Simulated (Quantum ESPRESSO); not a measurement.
# CdSe: deformation potentials from strained cells

Wanted: volume and shear deformation potentials of CdSe, with elastic constants from the same runs. The cell was relaxed beforehand at this level; its volume lies 6.0 % under that of the starting entry.

Method: DFT LDA, scalar-relativistic, plane waves, GBRV ultrasoft pseudopotentials, in Quantum ESPRESSO 7.5.

## Step 1: Starting point

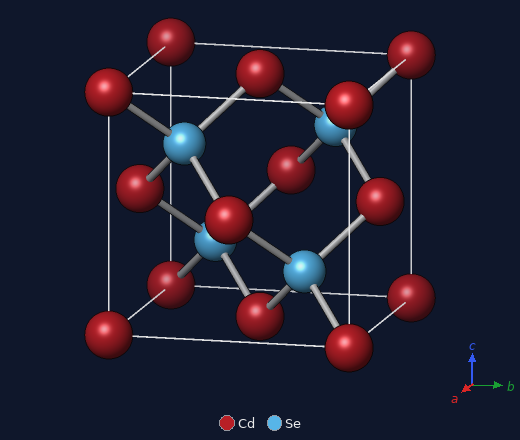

The starting structure, seen slightly off an axis (cadmium red, selenium blue). This picture shows the conventional cell, with its axes. Bonds to atoms that aren't drawn are left out. Some periodic images of atoms are drawn too.

As a file:

```cif
data_structure
_symmetry_space_group_name_H-M 'P 1'
_symmetry_Int_Tables_number 1
_cell_length_a 4.2533
_cell_length_b 4.2533
_cell_length_c 4.2533
_cell_angle_alpha 60.000
_cell_angle_beta 60.000
_cell_angle_gamma 60.000
_cell_volume 54.41
loop_
_atom_site_label
_atom_site_type_symbol
_atom_site_fract_x
_atom_site_fract_y
_atom_site_fract_z
_atom_site_occupancy
Cd1 Cd 0.00000 0.00000 0.00000 1
Se2 Se 0.75000 0.75000 0.75000 1
```

## Step 2: Ground state

The self-consistent density of the unstrained cell, on which its band runs build.

scf.in

```
&CONTROL
  calculation = 'scf'
  prefix      = 'x'
  outdir      = './tmp'
  pseudo_dir  = './pseudo'
  tprnfor     = .true.
  tstress     = .true.
/
&SYSTEM
  ibrav       = 0
  nat         = 2
  ntyp        = 2
  ecutwfc     = 40.0
  ecutrho     = 240.0
  occupations = 'smearing'
  smearing    = 'gaussian'
  degauss     = 0.002
/
&ELECTRONS
  conv_thr         = 1.0d-12
  mixing_beta      = 0.7
  electron_maxstep = 100
/
ATOMIC_SPECIES
 Cd    112.4140  Cd.upf
 Se     78.9710  Se.upf
CELL_PARAMETERS angstrom
     0.000000000    3.007511480    3.007511480
     3.007511480    0.000000000    3.007511480
     3.007511480    3.007511480    0.000000000
ATOMIC_POSITIONS crystal
 Cd     0.000000000   0.000000000   0.000000000
 Se     0.750000000   0.750000000   0.750000000
K_POINTS automatic
 10 10 10 0 0 0
```

On the command line:

```
> OMP_NUM_THREADS=1 mpirun -n 4 pw.x -nk 4 -in scf.in > scf.out
```

The program printed:

```text
Program PWSCF v.7.5

     This program is part of the open-source Quantum ESPRESSO suite
     for quantum simulation of materials; please cite
         "P. Giannozzi et al., J. Phys.:Condens. Matter 21 395502 (2009);
         "P. Giannozzi et al., J. Phys.:Condens. Matter 29 465901 (2017);
         "P. Giannozzi et al., J. Chem. Phys. 152 154105 (2020);
     in publications or presentations arising from this work. More details at

[...]
negative rho (up, down):  2.192E-02 0.000E+00
          total   stress  (Ry/bohr**3)                   (kbar)     P=       -1.40
  -0.00000951   0.00000000   0.00000000           -1.40        0.00        0.00
   0.00000000  -0.00000951   0.00000000            0.00       -1.40        0.00
   0.00000000   0.00000000  -0.00000951            0.00        0.00       -1.40

     Writing all to output data dir ./tmp/x.save/ :
     XML data file, charge density, pseudopotentials, collected wavefunctions

   JOB DONE.
[key lines of the parts left out:]
!    total energy              =    -157.78648377 Ry
the Fermi energy is     5.5542 ev
convergence has been achieved in  15 iterations
```

The job ended after 11 s (4 MPI ranks of Arm Neoverse V1, shared host; peak memory 0.09 GiB; 44 s of CPU time).

Numbers from this step:

```
free energy                  : -2146.7945 eV
energy per atom              : -1073.3972 eV
volume per atom              : 27.20 Å³
pressure                     : -0.1400 GPa
gap on the ground-state mesh : 0.3647 eV
```

At this level the gap is 0.36 eV on the k-mesh of the self-consistent run, which can miss the band edges.

## Step 3: Effective masses

Central differences along 13 directions give the curvature at each extremum. Two step lengths are used, which the caption names.

bands.in

```
&CONTROL
  verbosity = 'high'
  calculation = 'bands'
  prefix      = 'x'
  outdir      = './tmp'
  pseudo_dir  = './pseudo'
/
&SYSTEM
  nbnd = 17
  ibrav       = 0
  nat         = 2
  ntyp        = 2
  ecutwfc     = 40.0
  ecutrho     = 240.0
  occupations = 'smearing'
  smearing    = 'gaussian'
  degauss     = 0.002
/
&ELECTRONS
  diago_full_acc = .true.
  diago_thr_init = 1.0d-9
  conv_thr         = 1.0d-12
  mixing_beta      = 0.7
  electron_maxstep = 100
/
ATOMIC_SPECIES
 Cd    112.4140  Cd.upf
 Se     78.9710  Se.upf
CELL_PARAMETERS angstrom
     0.000000000    3.007511480    3.007511480
     3.007511480    0.000000000    3.007511480
     3.007511480    3.007511480    0.000000000
ATOMIC_POSITIONS crystal
 Cd     0.000000000   0.000000000   0.000000000
 Se     0.750000000   0.750000000   0.750000000
K_POINTS crystal
 106
   0.000000000  0.000000000  0.000000000 1
   0.000000000  0.003829283  0.003829283 1
   0.003829283  0.000000000  0.003829283 1
   0.003829283  0.003829283  0.000000000 1
   0.002707712  0.002707712  0.005415423 1
  -0.002707712  0.002707712  0.000000000 1
   0.002707712  0.005415423  0.002707712 1
  -0.002707712  0.000000000  0.002707712 1
      [... 98 more points cut here ...]
```

On the command line:

```
> OMP_NUM_THREADS=1 mpirun -n 4 pw.x -nk 4 -in bands.in > bands.out
```

The program printed:

```text
[banner, memory and clock lines left out]
Program PWSCF v.7.5

     Atomic positions and unit cell read from directory:
     ./tmp/x.save/

     Message from routine setup:
     using ibrav=0 with symmetry is DISCOURAGED, use correct ibrav instead

     G-vector sticks info

     bravais-lattice index     =            0
     lattice parameter (alat)  =       8.0375  a.u.
     unit-cell volume          =     367.1542 (a.u.)^3
     number of atoms/cell      =            2
     number of atomic types    =            2
     number of electrons       =        18.00
[...]
k = 0.0054-0.0000 0.0000 (  1499 PWs)   bands (ev):

    -7.4740  -2.6136  -2.6136  -2.6135  -2.1942  -2.1940   5.4209   5.4270
[...]
17.3523

          k =-0.0000 0.0054 0.0000 (  1499 PWs)   bands (ev):

[...]
17.3523

          k = 0.0000-0.0000 0.0054 (  1499 PWs)   bands (ev):

[...]
17.3523

     [... levels at further points cut ...]
          k = 0.0117-0.0117-0.0117 (  1522 PWs)   bands (ev):

    -7.4730  -2.6133  -2.6133  -2.6129  -2.1943  -2.1943   5.3457   5.4247
     5.4247   5.8696  11.1917  11.2028  11.2028  15.0268  16.6280  16.6280
    17.3305

     XML data file, pseudopotentials, collected wavefunctions
```

It took 18 s on 4 MPI ranks; peak memory 0.09 GiB; 71 s of CPU time.

This step gave:

```yaml
gap: 0.3646 eV
least_direct_gap_at_the_extrema: 0.3646 eV
```

Principal masses from central differences at 0.008 and 0.03 1/Å; none where several bands meet, where no mass tensor could be fitted or where the gap at the point is too small for a parabola; 0.04 and 0.08 1/Å away from Γ, extrapolated to zero step, since the plane-wave count jumps with k. Band extrema:

```csv
band,point,k1,k2,k3,valleys in the zone,degeneracy,E - E_VBM (eV),direct gap there (eV),m1 (m_e),m2 (m_e),m3 (m_e),DOS mass of one valley (m_e),conductivity mass (m_e),non-parabolicity (1/eV)
conduction,Γ,0,0,0,1,1,0.3646,0.3646,0.0367,0.0367,0.0367,0.0367,0.0367,2.5
valence,Γ,0,0,0,1,3,0,0.3646,-,-,-,-,-,-
```

The refined gap is 0.365 eV, within a few meV of the value on the ground-state mesh. The valence top is threefold here, which spin–orbit coupling would split.

## Step 4: Ground state of the strained cell: uniform, +1 %

Uniform scaling of the cell gives the volume potentials and the stiffness against it.

The cell differs from the one that the last finished run ended in (a 4.253 → 4.296 Å, b 4.253 → 4.296 Å, c 4.253 → 4.296 Å).

scf.in: that of step 2 with these lines changed.

```diff
@@ -19,3 +19,3 @@
 &ELECTRONS
-  conv_thr         = 1.0d-12
+  conv_thr         = 1.0d-10
   mixing_beta      = 0.7
@@ -27,5 +27,5 @@
 CELL_PARAMETERS angstrom
-     0.000000000    3.007511480    3.007511480
-     3.007511480    0.000000000    3.007511480
-     3.007511480    3.007511480    0.000000000
+     0.000000000    3.037586595    3.037586595
+     3.037586595    0.000000000    3.037586595
+     3.037586595    3.037586595    0.000000000
 ATOMIC_POSITIONS crystal
@@ -34,2 +34,2 @@
 K_POINTS automatic
- 10 10 10 0 0 0
+ 8 8 8 0 0 0
```

On the command line:

```
> OMP_NUM_THREADS=1 mpirun -n 4 pw.x -nk 4 -in scf.in > scf.out
```

The program printed:

```text
[banner, memory and clock lines left out]
Program PWSCF v.7.5

     Message from routine setup:
     using ibrav=0 with symmetry is DISCOURAGED, use correct ibrav instead

     G-vector sticks info

     bravais-lattice index     =            0
     lattice parameter (alat)  =       8.1179  a.u.
     unit-cell volume          =     378.2793 (a.u.)^3
     number of atoms/cell      =            2
     number of atomic types    =            2
[...]
Computing stress (Cartesian axis) and pressure

     negative rho (up, down):  2.099E-02 0.000E+00
          total   stress  (Ry/bohr**3)                   (kbar)     P=      -17.52
  -0.00011911  -0.00000000   0.00000000          -17.52       -0.00        0.00
  -0.00000000  -0.00011911   0.00000000           -0.00      -17.52        0.00
   0.00000000   0.00000000  -0.00011911            0.00        0.00      -17.52

     XML data file, charge density, pseudopotentials, collected wavefunctions
[key lines of the parts left out:]
!    total energy              =    -157.78586327 Ry
the Fermi energy is     5.2444 ev
convergence has been achieved in  11 iterations
```

Wall time 6.8 s (4 MPI ranks); peak memory 0.31 GiB.

The run ends at a pressure of -1.75 GPa.

## Step 5: Strained cell: uniform, +1 %

The levels at the band extrema in this cell.

bands.in

```
&CONTROL
  verbosity = 'high'
  calculation = 'bands'
  prefix      = 'x'
  outdir      = './tmp'
  pseudo_dir  = './pseudo'
/
&SYSTEM
  nbnd = 17
  ibrav       = 0
  nat         = 2
  ntyp        = 2
  ecutwfc     = 40.0
  ecutrho     = 240.0
  occupations = 'smearing'
  smearing    = 'gaussian'
  degauss     = 0.002
/
&ELECTRONS
  diago_full_acc = .true.
  diago_thr_init = 1.0d-9
  conv_thr         = 1.0d-10
  mixing_beta      = 0.7
  electron_maxstep = 100
/
ATOMIC_SPECIES
 Cd    112.4140  Cd.upf
 Se     78.9710  Se.upf
CELL_PARAMETERS angstrom
     0.000000000    3.037586595    3.037586595
     3.037586595    0.000000000    3.037586595
     3.037586595    3.037586595    0.000000000
ATOMIC_POSITIONS crystal
 Cd     0.000000000   0.000000000   0.000000000
 Se     0.750000000   0.750000000   0.750000000
K_POINTS crystal
 2
   0.000000000  0.000000000  0.000000000 1
   0.000000000  0.000000000  0.000000000 1
```

On the command line:

```
> OMP_NUM_THREADS=1 mpirun -n 4 pw.x -nk 4 -in bands.in > bands.out
```

The program printed:

```text
[banner, memory and clock lines left out]
Program PWSCF v.7.5

     Atomic positions and unit cell read from directory:
     ./tmp/x.save/

     Message from routine setup:
     using ibrav=0 with symmetry is DISCOURAGED, use correct ibrav instead

     Message from routine divide_et_impera:
     suboptimal parallelization: some nodes have no k-points

     G-vector sticks info

     bravais-lattice index     =            0
     lattice parameter (alat)  =       8.1179  a.u.
     unit-cell volume          =     378.2793 (a.u.)^3
     number of atoms/cell      =            2
[...]
Davidson diagonalization with overlap

     Computing kpt #:     1  of     1 on this pool

     ethr =  1.00E-09,  avg # of iterations = 35.0

     End of band structure calculation

          k = 0.0000 0.0000 0.0000 (  1639 PWs)   bands (ev):

    -7.6752  -2.8786  -2.8786  -2.8786  -2.4929  -2.4929   5.0498   5.0498
     5.0498   5.3564  10.8231  10.8231  10.8231  14.5088  16.2288  16.2288
    16.9189

          k = 0.0000 0.0000 0.0000 (  1639 PWs)   bands (ev):

    -7.6752  -2.8786  -2.8786  -2.8786  -2.4929  -2.4929   5.0498   5.0498
     5.0498   5.3564  10.8231  10.8231  10.8231  14.5088  16.2288  16.2288
    16.9189

     XML data file, pseudopotentials, collected wavefunctions
```

The job ended after 1.5 s (4 MPI ranks; peak memory 0.31 GiB; 5.8 s of CPU time).

From the highest filled level of the list; bands 1 to 9 are filled. Levels at the listed points:

```csv
k1,k2,k3,band 7 (eV),band 8 (eV),band 9 (eV),band 10 (eV),band 11 (eV),band 12 (eV)
0,0,0,0,0,0,0.3066,5.773,5.773
0,0,0,0,0,0,0.3066,5.773,5.773
```

## Step 6: Ground state of the strained cell: uniform, -1 %

The opposite sign, so that central differences cancel the even orders.

The cell differs from the one that the last finished run ended in (a 4.296 → 4.211 Å, b 4.296 → 4.211 Å, c 4.296 → 4.211 Å).

scf.in: that of step 4 with these lines changed.

```diff
@@ -27,5 +27,5 @@
 CELL_PARAMETERS angstrom
-     0.000000000    3.037586595    3.037586595
-     3.037586595    0.000000000    3.037586595
-     3.037586595    3.037586595    0.000000000
+     0.000000000    2.977436365    2.977436365
+     2.977436365    0.000000000    2.977436365
+     2.977436365    2.977436365    0.000000000
 ATOMIC_POSITIONS crystal
```

On the command line:

```
> OMP_NUM_THREADS=1 mpirun -n 4 pw.x -nk 4 -in scf.in > scf.out
```

The program printed:

```text
[banner, memory and clock lines left out]
Program PWSCF v.7.5

     Message from routine setup:
     using ibrav=0 with symmetry is DISCOURAGED, use correct ibrav instead

     G-vector sticks info

     bravais-lattice index     =            0
     lattice parameter (alat)  =       7.9571  a.u.
     unit-cell volume          =     356.2493 (a.u.)^3
     number of atoms/cell      =            2
     number of atomic types    =            2
[...]
Computing stress (Cartesian axis) and pressure

     negative rho (up, down):  2.173E-02 0.000E+00
          total   stress  (Ry/bohr**3)                   (kbar)     P=       17.44
   0.00011858   0.00000000   0.00000000           17.44        0.00        0.00
   0.00000000   0.00011858   0.00000000            0.00       17.44        0.00
   0.00000000   0.00000000   0.00011858            0.00        0.00       17.44

     XML data file, charge density, pseudopotentials, collected wavefunctions
[key lines of the parts left out:]
!    total energy              =    -157.78566609 Ry
the Fermi energy is     5.9707 ev
convergence has been achieved in  11 iterations
```

Wall time 6.7 s (4 MPI ranks); peak memory 0.31 GiB; 27 s of CPU time.

The run ends at a pressure of 1.74 GPa.

## Step 7: Strained cell: uniform, -1 %

bands.in: that of step 5 with these lines changed.

```diff
@@ -29,5 +29,5 @@
 CELL_PARAMETERS angstrom
-     0.000000000    3.037586595    3.037586595
-     3.037586595    0.000000000    3.037586595
-     3.037586595    3.037586595    0.000000000
+     0.000000000    2.977436365    2.977436365
+     2.977436365    0.000000000    2.977436365
+     2.977436365    2.977436365    0.000000000
 ATOMIC_POSITIONS crystal
```

On the command line:

```
> OMP_NUM_THREADS=1 mpirun -n 4 pw.x -nk 4 -in bands.in > bands.out
```

The program printed:

```text
[banner, memory and clock lines left out]
Program PWSCF v.7.5

     Atomic positions and unit cell read from directory:
     ./tmp/x.save/

     Message from routine setup:
     using ibrav=0 with symmetry is DISCOURAGED, use correct ibrav instead

     Message from routine divide_et_impera:
     suboptimal parallelization: some nodes have no k-points

     G-vector sticks info

     bravais-lattice index     =            0
     lattice parameter (alat)  =       7.9571  a.u.
     unit-cell volume          =     356.2493 (a.u.)^3
     number of atoms/cell      =            2
[...]
Davidson diagonalization with overlap

     Computing kpt #:     1  of     1 on this pool

     ethr =  1.00E-09,  avg # of iterations = 37.0

     End of band structure calculation

          k = 0.0000 0.0000 0.0000 (  1471 PWs)   bands (ev):

    -7.2649  -2.3428  -2.3428  -2.3428  -1.8875  -1.8875   5.8250   5.8250
     5.8250   6.2467  11.5885  11.5885  11.5885  15.5250  17.1495  17.1495
    17.7999

          k = 0.0000 0.0000 0.0000 (  1471 PWs)   bands (ev):

    -7.2649  -2.3428  -2.3428  -2.3428  -1.8875  -1.8875   5.8250   5.8250
     5.8250   6.2467  11.5885  11.5885  11.5885  15.5250  17.1495  17.1495
    17.7999

     XML data file, pseudopotentials, collected wavefunctions
```

Run time: 1.5 s. Hardware: 4 MPI ranks; peak memory 0.31 GiB; 5.8 s of CPU time.

From the highest filled level of the list; bands 1 to 9 are filled. Levels at the listed points:

```csv
k1,k2,k3,band 7 (eV),band 8 (eV),band 9 (eV),band 10 (eV),band 11 (eV),band 12 (eV)
0,0,0,0,0,0,0.4217,5.763,5.763
0,0,0,0,0,0,0.4217,5.763,5.763
```

## Step 8: Ground state of the strained cell: along z, +1 %

A stretch along z lowers the symmetry: it can split degenerate edges and shift valleys on the z axis against those on x and y.

The cell differs from the one that the last finished run ended in (a 4.211 → 4.275 Å, b 4.211 → 4.275 Å, c 4.211 → 4.253 Å, γ 60.0 → 59.7°).

scf.in: that of step 6 with these lines changed.

```diff
@@ -27,5 +27,5 @@
 CELL_PARAMETERS angstrom
-     0.000000000    2.977436365    2.977436365
-     2.977436365    0.000000000    2.977436365
-     2.977436365    2.977436365    0.000000000
+     0.000000000    3.007511480    3.037586595
+     3.007511480    0.000000000    3.037586595
+     3.007511480    3.007511480    0.000000000
 ATOMIC_POSITIONS crystal
```

On the command line:

```
> OMP_NUM_THREADS=1 mpirun -n 4 pw.x -nk 4 -in scf.in > scf.out
```

The program printed:

```text
[banner, memory and clock lines left out]
Program PWSCF v.7.5

     Message from routine setup:
     using ibrav=0 with symmetry is DISCOURAGED, use correct ibrav instead

     G-vector sticks info

     bravais-lattice index     =            0
     lattice parameter (alat)  =       8.0778  a.u.
     unit-cell volume          =     370.8257 (a.u.)^3
     number of atoms/cell      =            2
     number of atomic types    =            2
[...]
Computing stress (Cartesian axis) and pressure

     negative rho (up, down):  2.198E-02 0.000E+00
          total   stress  (Ry/bohr**3)                   (kbar)     P=       -7.02
  -0.00004332   0.00000000  -0.00000000           -6.37        0.00       -0.00
  -0.00000000  -0.00004332   0.00000000           -0.00       -6.37        0.00
  -0.00000000  -0.00000000  -0.00005650           -0.00       -0.00       -8.31

     XML data file, charge density, pseudopotentials, collected wavefunctions
[key lines of the parts left out:]
!    total energy              =    -157.78635654 Ry
the Fermi energy is     5.4244 ev
convergence has been achieved in  11 iterations
```

Run time: 11 s. Hardware: 4 MPI ranks; peak memory 0.31 GiB.

The run ends at a pressure of -0.70 GPa.

## Step 9: Strained cell: along z, +1 %

bands.in: that of step 7 with these lines changed.

```diff
@@ -29,5 +29,5 @@
 CELL_PARAMETERS angstrom
-     0.000000000    2.977436365    2.977436365
-     2.977436365    0.000000000    2.977436365
-     2.977436365    2.977436365    0.000000000
+     0.000000000    3.007511480    3.037586595
+     3.007511480    0.000000000    3.037586595
+     3.007511480    3.007511480    0.000000000
 ATOMIC_POSITIONS crystal
```

On the command line:

```
> OMP_NUM_THREADS=1 mpirun -n 4 pw.x -nk 4 -in bands.in > bands.out
```

The program printed:

```text
[banner, memory and clock lines left out]
Program PWSCF v.7.5

     Atomic positions and unit cell read from directory:
     ./tmp/x.save/

     Message from routine setup:
     using ibrav=0 with symmetry is DISCOURAGED, use correct ibrav instead

     Message from routine divide_et_impera:
     suboptimal parallelization: some nodes have no k-points

     G-vector sticks info

     bravais-lattice index     =            0
     lattice parameter (alat)  =       8.0778  a.u.
     unit-cell volume          =     370.8257 (a.u.)^3
     number of atoms/cell      =            2
[...]
Davidson diagonalization with overlap

     Computing kpt #:     1  of     1 on this pool

     ethr =  1.00E-09,  avg # of iterations = 56.0

     End of band structure calculation

          k = 0.0000 0.0000 0.0000 (  1583 PWs)   bands (ev):

    -7.5408  -2.7051  -2.7010  -2.7010  -2.2964  -2.2926   5.2779   5.3115
     5.3115   5.6451  11.0721  11.0721  11.0744  14.8396  16.4462  16.6060
    17.0814

          k = 0.0000 0.0000 0.0000 (  1583 PWs)   bands (ev):

    -7.5408  -2.7051  -2.7010  -2.7010  -2.2964  -2.2926   5.2779   5.3115
     5.3115   5.6451  11.0721  11.0721  11.0744  14.8396  16.4462  16.6060
    17.0814

     XML data file, pseudopotentials, collected wavefunctions
```

It took 1.6 s on 4 MPI ranks; peak memory 0.31 GiB.

From the highest filled level of the list; bands 1 to 9 are filled. Levels at the listed points:

```csv
k1,k2,k3,band 7 (eV),band 8 (eV),band 9 (eV),band 10 (eV),band 11 (eV),band 12 (eV)
0,0,0,-0.0336,0,0,0.3336,5.761,5.761
0,0,0,-0.0336,0,0,0.3336,5.761,5.761
```

(Part 1 of 2 ends here.)

[Launcher and loader lines and one remark on files are left out of these logs.]

[Logs are printed without paths, hosts, clocks, repeated set-up lines and the standing remarks that a program may print on its own settings, such as how far it seeks lower states.]

[Hosts, paths, dates, database ids (printed as entryN), source tags and the programs' standing remarks are cut or masked in the printed files.]
